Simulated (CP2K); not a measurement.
**PF3 (phosphorus trifluoride) at SVWN5/6-311+G(d,p)**

What is the energy change on altering one bond length of PF3 (phosphorus trifluoride) at SVWN5/6-311+G**? 

The calculation is run with CP2K 2026.2.

2 further runs of the same task are left out: 2 that didn't finish.

**What was measured.**

NIST CCCBDB quotes, for the gas: dipole moment 1.03 D.

The results are compared with them further down.

## Step 1: The system as given

PF3 has 4 atoms, charge 0, and is taken as a singlet. As SMILES, `FP(F)F`. The coordinates come from a PBE0-D4/def2-TZVP relaxation.

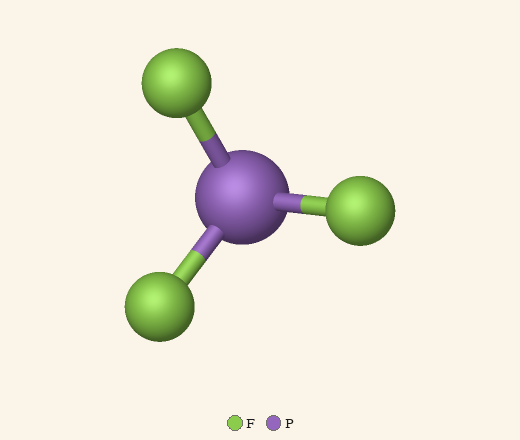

Viewed from a chosen angle; fluorine green, phosphorus purple.

## Step 2: The energy at SVWN5/6-311+G(d,p)

Input file run.inp:

```
&GLOBAL
  PROJECT run
  RUN_TYPE ENERGY
  PRINT_LEVEL MEDIUM
&END

&FORCE_EVAL
  METHOD Quickstep
  &DFT
    BASIS_SET_FILE_NAME ./6_311pgss.basis
    POTENTIAL_FILE_NAME POTENTIAL
    CHARGE 0
    MULTIPLICITY 1
    # Quickstep
    &QS
      METHOD GAPW
      EPS_DEFAULT 1.0E-10
    &END
    &MGRID
      CUTOFF 280
      REL_CUTOFF 50
      NGRIDS 4
    &END
    &POISSON
      PERIODIC NONE
      POISSON_SOLVER WAVELET
    &END
    &SCF
      SCF_GUESS ATOMIC
      EPS_SCF 1.0E-06
      MAX_SCF 30
      &OT ON
        MINIMIZER CG
        PRECONDITIONER FULL_ALL
      &END
      &OUTER_SCF
        EPS_SCF 1.0E-06
        MAX_SCF 10
      &END
    &END
    &XC
      &XC_FUNCTIONAL
        &LDA_X
        &END
        &LDA_C_VWN
        &END
      &END
    &END
    &PRINT
      &MOMENTS
        PERIODIC F
        REFERENCE COM
        MAX_MOMENT 1
      &END
      &MO_CUBES
        NLUMO 5
        NHOMO -1
        WRITE_CUBE F
      &END
      &LOWDIN ON
      &END
      &HIRSHFELD OFF
      &END
    &END
  &END
  # structure
  &SUBSYS
    # vacuum box
    &CELL
      ABC [angstrom] 13.5 13.5 13.5
      PERIODIC NONE
    &END
    &COORD
      F      7.698150     5.912450     7.552250
      P      6.566250     6.890250     7.070050
      F      5.801850     5.879150     6.140850
      F      7.388750     7.620850     5.947750
    &END
    &KIND F
      BASIS_SET 6-311pGss
      POTENTIAL ALL
      LEBEDEV_GRID 194
      RADIAL_GRID 100
    &END
    &KIND P
      BASIS_SET 6-311pGss
      POTENTIAL ALL
      LEBEDEV_GRID 194
      RADIAL_GRID 100
    &END
  &END
&END
```

Run with:

```console
OMP_NUM_THREADS=1 cp2k.psmp -i run.inp -o run.out
```

The log of the run:

```text
CP2K| version string:                                       CP2K version 2026.2
[...]
 GLOBAL| Method name                                                        CP2K
[...]
 GLOBAL| Run type                                                         ENERGY
[...]
 DFT| Spin restricted Kohn-Sham (RKS) calculation                            RKS
 DFT| Multiplicity                                                             1
[...]
 DFT| Charge                                                                   0
[...]
 FUNCTIONAL| LDA_X:
[...]
 FUNCTIONAL| LDA_C_VWN:
[...]
 QS| Method:                                                                GAPW
[...]
 QS| Density cutoff [a.u.]:                                                140.0
[...]
 QS| Relative density cutoff [a.u.]:                                        25.0
[...]
                             - Atoms:                                          4
[...]
                             - Spherical basis functions:                     96
[...]
 Number of electrons:                                                         42
[...]
     1 OT CG       0.15E+00    2.2     0.31589052      -616.3258915793 -6.16E+02
[...]
     6 OT CG       0.14E+00    1.7     0.00000049      -637.9450797396 -1.85E-09
  *** SCF run converged in     6 steps ***
[...]
  Overlap energy of the core charge distribution:               0.00000010096508
  Self energy of the core charge distribution:               -461.29790893607498
  Core Hamiltonian energy:                                   -207.46063784593440
  Hartree energy:                                              63.28252890109325
  Exchange-correlation energy:                                -15.95342577542809
[...]
                     Mulliken Population Analysis
 #  Atom  Element  Kind  Atomic population                           Net charge
       1     F        1          9.184134                             -0.184134
       2     P        2         14.447541                              0.552459
       3     F        1          9.184188                             -0.184188
       4     F        1          9.184137                             -0.184137
 # Total charge                             42.000000                  0.000000
[...]
  Dipole moment [Debye]
    X= -0.6293110E+00 Y=  0.6658364E+00 Z=  0.8303990E+00  Total=      1.2365003
[...]
 WARNING : did not converge in ot_eigensolver
 number of iterations          299  exceeded maximum
 current gradient / target gradient   9.5339286309950328E-004  /    1.0000000000000001E-005
[...]
 HOMO - LUMO gap [eV] :    6.549108
 ENERGY| Total FORCE_EVAL ( QS ) energy [hartree]           -637.945079739606740
[...]
```

It took 1.9 min on 1 thread of Arm Neoverse V1, shared host; peak memory 0.88 GiB.

## Step 3: The distorted shape, same level

Input file molecule.inp:

```
&GLOBAL
   PROJECT_NAME molecule
   RUN_TYPE ENERGY
   PRINT_LEVEL MEDIUM
&END GLOBAL

&FORCE_EVAL
   METHOD Quickstep
   &DFT
      BASIS_SET_FILE_NAME ./6_311pgss.basis
      POTENTIAL_FILE_NAME POTENTIAL
      &QS
         METHOD GAPW
         EPS_DEFAULT 1.0E-10
      &END QS
      &MGRID
         CUTOFF 280
         REL_CUTOFF 50
         NGRIDS 4
      &END MGRID
      &POISSON
         PERIODIC NONE
         POISSON_SOLVER WAVELET
      &END POISSON
      &SCF
         SCF_GUESS ATOMIC
         EPS_SCF 1.0E-07
         MAX_SCF 150
         ADDED_MOS 10
         &DIAGONALIZATION
            ALGORITHM STANDARD
         &END DIAGONALIZATION
         &MIXING
            METHOD PULAY_MIXING
            ALPHA 0.3
            NBUFFER 8
         &END MIXING
      &END SCF
      &XC
         &XC_FUNCTIONAL
            &LDA_X
            &END LDA_X
            &LDA_C_VWN
            &END LDA_C_VWN
         &END XC_FUNCTIONAL
      &END XC
      &PRINT
         &MOMENTS
            PERIODIC F
            REFERENCE COM
            MAX_MOMENT 1
         &END MOMENTS
         &MO ON
            ENERGIES T
            OCCUPATION_NUMBERS T
            NDIGITS 6
            &EACH
               QS_SCF 0
            &END EACH
            ADD_LAST NUMERIC
         &END MO
         &LOWDIN ON
         &END LOWDIN
         &HIRSHFELD OFF
         &END HIRSHFELD
         &MO_MOLDEN ON
            NDIGITS 8
         &END MO_MOLDEN
      &END PRINT
   &END DFT
   &SUBSYS
      &CELL
         ABC 13.8 13.8 13.8
         PERIODIC NONE
      &END CELL
      &COORD
         F      0.423128    -1.028519     1.435680
         P     -0.708772    -0.050719     0.953480
         F     -1.473172    -1.061819     0.024280
         F      0.525000     1.045200    -0.730000
      &END COORD
      &TOPOLOGY
         &CENTER_COORDINATES
         &END CENTER_COORDINATES
      &END TOPOLOGY
      &KIND F
         BASIS_SET 6-311pGss
         POTENTIAL ALL
         LEBEDEV_GRID 194
         RADIAL_GRID 100
      &END KIND
      &KIND P
         BASIS_SET 6-311pGss
         POTENTIAL ALL
         LEBEDEV_GRID 194
         RADIAL_GRID 100
      &END KIND
   &END SUBSYS
&END FORCE_EVAL
```

Run with:

```console
OMP_NUM_THREADS=1 cp2k.psmp molecule.inp > molecule.out
```

The log of the run:

```text
CP2K| version string:                                       CP2K version 2026.2
[...]
 GLOBAL| Method name                                                        CP2K
[...]
 GLOBAL| Run type                                                         ENERGY
[...]
 DFT| Spin restricted Kohn-Sham (RKS) calculation                            RKS
 DFT| Multiplicity                                                             1
[...]
 DFT| Charge                                                                   0
[...]
 FUNCTIONAL| LDA_X:
[...]
 FUNCTIONAL| LDA_C_VWN:
[...]
 QS| Method:                                                                GAPW
[...]
 QS| Density cutoff [a.u.]:                                                140.0
[...]
 QS| Relative density cutoff [a.u.]:                                        25.0
[...]
                             - Atoms:                                          4
[...]
                             - Spherical basis functions:                     96
[...]
 Number of electrons:                                                         42
[...]
     1 NoMix/Diag. 0.30E+00    2.4     0.76285549      -638.1307781650 -6.38E+02
[...]
    80 Pulay/Diag. 0.30E+00    2.2     0.00000008      -637.8535604808 -2.50E-07
  *** SCF run converged in    80 steps ***
[...]
  Overlap energy of the core charge distribution:               0.00000006729461
  Self energy of the core charge distribution:               -461.29790893607498
  Core Hamiltonian energy:                                   -208.00638425127318
  Hartree energy:                                              63.69565462662607
  Exchange-correlation energy:                                -15.76304702655175
[...]
                     Mulliken Population Analysis
 #  Atom  Element  Kind  Atomic population                           Net charge
       1     F        1          9.090587                             -0.090587
       2     P        2         14.364384                              0.635616
       3     F        1          9.090651                             -0.090651
       4     F        1          9.454378                             -0.454378
 # Total charge                             42.000000                 -0.000000
[...]
  Dipole moment [Debye]
    X= -0.2696836E+01 Y= -0.1353734E+01 Z=  0.3655847E+01  Total=      4.7403309
 ENERGY| Total FORCE_EVAL ( QS ) energy [hartree]           -637.853560480830879
[...]
```

Wall time 3 min (1 thread of Arm Neoverse V1, shared host); peak memory 1.8 GiB.

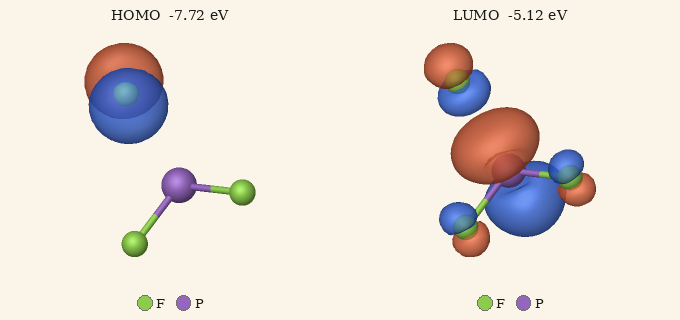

Frontier orbitals of this run, surfaces at ±0.2 Å^-3/2.

## Step 4: Results

At SVWN5/6-311+G**:

```
                                                         quantity          value
                                        first shape: total energy  -637.94508 Eh
                                       first shape: dipole moment         1.24 D
                                         first shape: HOMO energy       -8.21 eV
                                         first shape: LUMO energy       -1.66 eV
                                       first shape: HOMO–LUMO gap        6.55 eV
                                    distorted shape: total energy  -637.85356 Eh
                                   distorted shape: dipole moment         4.74 D
                                     distorted shape: HOMO energy       -7.72 eV
                                     distorted shape: LUMO energy       -5.12 eV
                                   distorted shape: HOMO–LUMO gap        2.60 eV
energy change with the P2–F4 bond stretched from 1.572 to 2.357 Å       2.490 eV
```

**Reading.** With the P2–F4 bond stretched from 1.572 to 2.357 Å the energy rises by 2.49 eV (57 kcal/mol). The first shape isn't relaxed at this level, so the change isn't measured from a minimum. A restricted reference can't describe the breaking bond well at this length. The measured dipole moment is 1.03 D (NIST CCCBDB); the computed value is 0.21 D (20 %) too high.
